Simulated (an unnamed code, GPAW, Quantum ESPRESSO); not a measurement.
# The valence band of ZnO as photoemission sees it, part 2 of 8

What would valence photoemission of ZnO look like, and what sets its shape?

What experiments report for this system:
- Band energy, valence band maximum binding energy from linear extrapolation of XPS edge: 3.2 eV (XPS valence band; commercial powder drop-cast on glass; linear extrapolation of XPS edge; depends on Fermi level position and C 1s charge calibration). “XPS valence band observable light-responsive system for photocatalytic acid Red114 dye decomposition using a ZnO–Cu2O heterojunction”, 2024, pmc:11108845.
- Band energy, near-band-edge free-exciton emission peak: 3.34 eV (photoluminescence, 325 nm excitation; undoped bulk ZnO reference; 300 K; room-temperature free-exciton emission peak, not the band gap; undoped reference sample, not shown to be a bulk crystal). “Structural and Optical Characteristics of Highly UV-Blue Luminescent ZnNiO Nanoparticles Prepared by Sol–Gel Method”, 2020, pmc:7079612.
- Band energy, Zn 3d peak, binding energy below the Fermi level (EF from Au foil, some ambiguity as sample is insulating): 11 eV (valence-band photoemission; sintered polycrystalline bulk, scraped in situ; similar spectrum for 10% Co doping; 300 K; Fermi-level reference ambiguous because sample is insulating; one value quoted jointly for ZnO and Zn0.9Co0.1O; semicore photoemission peak). “Electronic structures of Zn1-xCoxO using photoemission and x-ray absorption spectroscopy”, 2003, arxiv:cond-mat/0307524.

unnamed code, Quantum ESPRESSO 7.5 and GPAW 26.7.0; DFT, LDA, plane-wave PAW, default files, scalar-relativistic (the session's first sound run).

So far: Starting point; Self-consistent run, DOS and bands.

### 2. Self-consistent run, DOS and bands (continued)

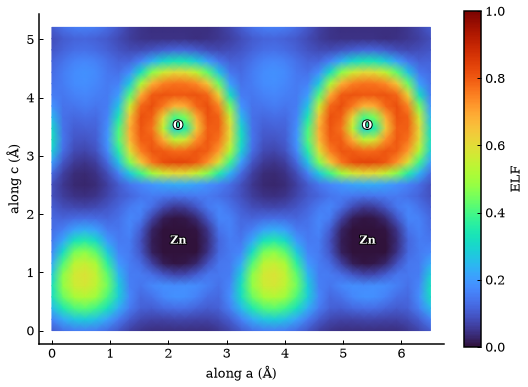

ELF in the ac plane at fractional y = 0.333, with atoms of Zn and O within 0.2 Å of it. It is the smooth field of the valence electrons, not physical close to the nuclei. The map starts off the cell's origin, so that atoms lie inside it.

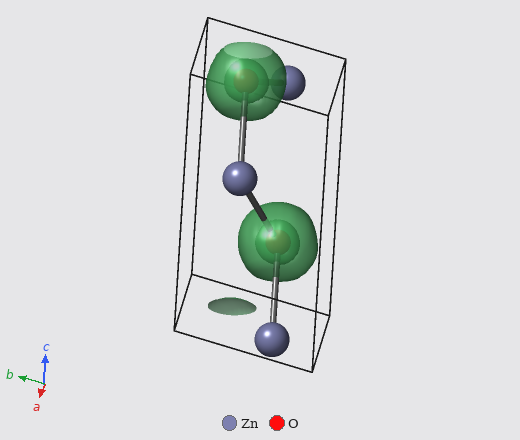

Surface of ELF = 0.75.

Recipe: projected DOS times atomic cross section and asymmetry factor (linear light, 10° from the polarisation), occupied states only, Fermi edge at 300 K, a Lorentzian width of 0.2 eV growing by 0 eV per eV of binding energy, and a resolution of 0.15 eV. Curves are cut 10 eV under the photon energy, above any shell that the free atom's threshold puts out of reach, or at the lower edge of the window: 11.2 eV at 21.2 eV, 19.3 eV at 100 eV, 19.3 eV at 1486.7 eV and 19.3 eV at 5414.7 eV. A star in tables and legends marks shells that hold the states left over by the projection (1.0 % of the filled ones), a stand-in for orbitals that the files don't project on. Matrix elements of the solid and inelastic losses aren't modelled, nor non-dipole terms, which matter above 3 keV.

How the area divides among the shells (%):

| shell | 21.2 eV | 100 eV | 1486.7 eV | 5414.7 eV |
| --- | --- | --- | --- | --- |
| Zn 4s | 0.1 | 0.3 | 2.6 | 16.1 |
| Zn 3d | 13.2 | 69.8 | 77.2 | 39.4 |
| O 2s | 0.0 | 8.3 | 18.3 | 43.2 |
| O 2p | 86.6 | 21.6 | 1.8 | 0.9 |

Cross sections used, in Mb an electron:

```
shell  21.2 eV  100 eV  1486.7 eV  5414.7 eV
Zn 4s    0.018   0.026     4.0e-4     2.8e-5
Zn 3d     0.39    0.78     0.0011     8.0e-6
 O 2s        -    0.26     9.4e-4     2.4e-5
 O 2p      2.7    0.29     6.3e-5     4.6e-7
```

At this lattice the functional leaves a pressure of -7.1 GPa, which narrows the bands against the functional's own equilibrium.

### 3. A coarser DOS mesh

A coarser mesh is cheaper; this run shows what it does to the DOS.

Input file input.yaml:

```yaml
crystal:
  lattice:
    - [3.249308, 0.0, 0.0]
    - [-1.624654, 2.8139832727, 0.0]
    - [0.0, 0.0, 5.205709]
  atoms:
    - { symbol: Zn, position: [0.6666666667, 0.3333333333, 0.0] }
    - { symbol: Zn, position: [0.3333333333, 0.6666666667, 0.5] }
    - { symbol: O, position: [0.3333333333, 0.6666666667, 0.87901] }
    - { symbol: O, position: [0.6666666667, 0.3333333333, 0.37901] }
kpoints:
  mp_grid: { grid: [12, 12, 6] }
scf:
  occupations: { method: fermi_dirac, width: 0.02 }
  n_extra_bands: 12
hamiltonian:
  xc: lda
  pseudopotentials: { kind: paw }
output:
  forces: true
  stress: true
  dos:
    projected: true
    de: 0.05
    e_range: [-28, 12]
    nscf_kmesh: { grid: [3, 3, 4] }
```

The run is started by

```bash
$ dft run input.yaml --threads 4 --pin off --max-ram 8192MiB --backend cpu --events-out ev --progress --plain --runs-dir out
```

Numbers of over 12 decimals in the logs are rounded to 6 here.

The log of the run:

```text
[...]
Crystal: 4 atoms, lattice volume = 47.598 Å³
Basis set: ecut = 420 eV, 941 PW (Γ)
Bands: 30, of which v1, the nominal top of the filled ones, is band 18 counted from 1 (17 counted from 0)
Symmetry: 12 space group operations
[...]
k-points: 76 of 864 (time reversal used)
[...]
SCF iter   1: F=—  HF=-7603.923566 eV  |F-HF|=—  |Δ(HF+E_count)|=         —  Δρ=1.87e-2  dr2=1.43e-1  ethr=1.77e-3  ⟨swp⟩=6.0  Hψ=10800  notcnv=0  defer=20
[...]
SCF iter   7: F=-7603.885905 eV  HF=-7603.885905 eV  |F-HF|=1.27e-8  |Δ(HF+E_count)|=   4.19e-8  Δρ=5.88e-6  dr2=1.67e-8  ethr=2.78e-10  ⟨swp⟩=8.3  Hψ=10214  notcnv=0
SCF 1 converged in 7 iterations: F = -7603.885905 eV  dr2 = 1.67e-8
[...]
NSCF: frozen V_eff on 9 k-points
SCF converged after 7 iterations
Free energy (F): -7603.885905 eV
[...]
Internal energy: -7603.885905 eV  (E = F + TS)
E sigma→0 (E₀):  -7603.885905 eV
Fermi energy:    7.145283 eV
[...]
--- Forces (eV/Å), atoms counted from 1 ---
  atom   1  Zn     0.00000000     0.00000000    -0.05145992
  atom   2  Zn    -0.00000000    -0.00000000    -0.05145992
  atom   3  O     -0.00000000     0.00000000     0.05141842
  atom   4  O      0.00000000    -0.00000000     0.05141842
  max |Σ_I F_I| component: 8.30e-5 eV/Å
--- Stress (GPa, compression-positive) ---
       -7.650662      -0.000000       0.000000
        0.000000      -7.650662      -0.000000
       -0.000000      -0.000000      -5.914019
  P = ⅓ Tr σ = -7.0718 GPa (-70.718 kbar)
--- Band table (eV; the first three rows and the last of 76) ---
  k-point 0: bands = [... 14 lower, 5.9481, 6.6944, 6.7671, 6.7671, 7.5026, 11.8506, 14.8873, 19.4318, ... 8 higher]
  k-point 1: bands = [... 14 lower, 6.0039, 6.1226, 6.7126, 6.7126, 8.1593, 11.6291, 15.0853, 19.4360, ... 8 higher]
  k-point 2: bands = [... 14 lower, 6.1562, 6.1562, 6.5659, 6.5659, 9.1547, 11.0227, 15.6834, 18.1185, ... 8 higher]
  k-point 75: bands = [... 14 lower, 4.0438, 4.0438, 5.5314, 5.5314, 14.6229, 14.6229, 14.6576, 14.6576, ... 8 higher]
```

Elapsed: 2.8 s, on 4 threads of Arm Neoverse V2, shared host; peak memory 0.41 GiB.

Numbers from this step:

```
share of occupied states in no projected shell : 0.0094 of the occupied states in the window
```

The DOS has structure finer than the step of the table below, so its rows give means over 2.5 eV, whole bins alone (the curve runs from -19.2 to 12.4 eV). Peaks (eV: height): total -6.05: 11.9, -5.55: 16.7, -4.55: 23.0, -4.35: 20.3; Zn 3d -6.05: 6.21, -5.55: 11.9, -4.55: 22.9, -4.35: 19.2; O 2p -6.05: 4.51, -5.55: 4.57, -1.85: 3.76, -1.15: 4.79; Zn 4s -17.15: 0.742, -6.05: 1.10, 7.05: 0.509, 8.55: 0.593; Zn 4p* 8.55: 3.03, 10.85: 2.78.

* holds the states left over by the projection beside any projected weight of its own. The DOS by E, zero at the valence-band maximum; means over each step; values in states/eV/cell:

| E (eV) | total | Zn 3d | O 2p | Zn 4s | Zn 4p* | O 2s |
| --- | --- | --- | --- | --- | --- | --- |
| -17.5 | 1.60 | 0.0456 | 0.00140 | 0.142 | 0 | 1.40 |
| -15.0 | 0 | 0 | 0 | 0 | 0 | 0 |
| -12.5 | 0 | 0 | 0 | 0 | 0 | 0 |
| -10.0 | 0 | 0 | 0 | 0 | 0 | 0 |
| -7.5 | 0 | 0 | 0 | 0 | 0 | 0 |
| -5.0 | 8.17 | 6.31 | 1.59 | 0.218 | 0.0277 | 0.0217 |
| -2.5 | 3.11 | 1.26 | 1.59 | 0.123 | 0.0775 | 0.0601 |
| 0.0 | 1.52 | 0.361 | 1.12 | 0.00227 | 0.0306 | 0.00114 |
| 2.5 | 0.127 | 8.0e-4 | 0.0227 | 0.0729 | 0.00953 | 0.0210 |
| 5.0 | 0.851 | 0.00259 | 0.137 | 0.426 | 0.225 | 0.0611 |
| 7.5 | 1.88 | 0.00653 | 0.190 | 0.465 | 1.20 | 0.0209 |
| 10.0 | 1.17 | 0.00268 | 0.0707 | 0.118 | 0.980 | 0.00225 |

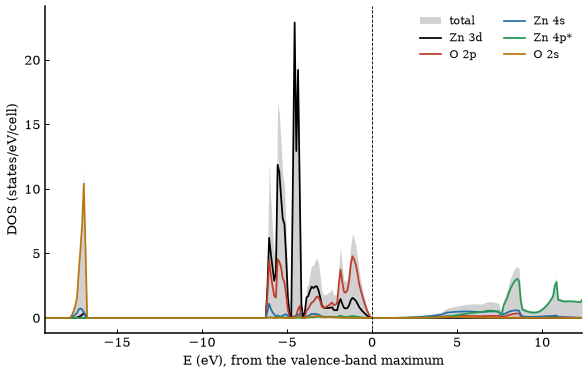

DOS against E.

Maxima picked by a test of local sharpness, so broad peaks and shoulders can be missing; peaks within 0.45 eV of a curve's cut are left out. Valence peaks, by row:

```csv
photon energy (eV),binding energy (eV),height (% of the maximum within 13 eV),main shell,its share (%)
21.2,5.423,83.64,O 2p,72.75
21.2,4.473,48.58,Zn 3d,66.97
21.2,3.273,40.39,O 2p,78.66
21.2,1.073,100,O 2p,94.97
40.8,17.02,7.621,O 2s,90.93
40.8,5.423,100,Zn 3d,54.92
40.8,4.473,90.72,Zn 3d,86.7
40.8,3.323,44.94,O 2p,51.39
40.8,1.773,55.31,O 2p,81.54
40.8,1.073,82,O 2p,85.45
1487,17.02,15.13,O 2s,91.92
1487,5.373,71.92,Zn 3d,96.59
1487,4.473,100,Zn 3d,98.7
1487,1.823,14.79,Zn 3d,85.81
1487,1.123,17.55,Zn 3d,84.78
8048,17.07,81.39,O 2s,86.48
8048,5.373,78.56,Zn 3d,79.4
8048,4.473,100,Zn 3d,88.63
8048,3.423,47.15,Zn 3d,52.98
8048,1.123,18.31,Zn 3d,72.96
```

Spectra as before, but with a recipe of its own (widths, and in some runs the light), which changes peak heights and what is resolved: Gaussian 0.3 eV, Lorentzian 0.1 eV plus 0.08 times the binding energy, linear light, analyser at 54.7°, Fermi edge at 300 K; some photon energies differ too.

Side by side:

```
              quantity  this run  base run  difference
gap on the k-mesh (eV)   0.73552   0.73552    -1.2e-14
```

(Part 2 of 8 ends here.)

[Logs are printed without paths, hosts, clocks, repeated set-up lines and the standing remarks that a program may print on its own settings, such as how far it seeks lower states.]

[Hosts, paths, dates, database ids (printed as entryN), source tags and the programs' standing remarks are cut or masked in the printed files.]

[Maps of the electrostatic potential energy from the unnamed code leave out the sawtooth potential of an applied field or a dipole correction, so their vacuum need not be flat; work functions include it.]

[Peak lists hold at most the 14 tallest peaks of each spectrum; further lines can be left out.]
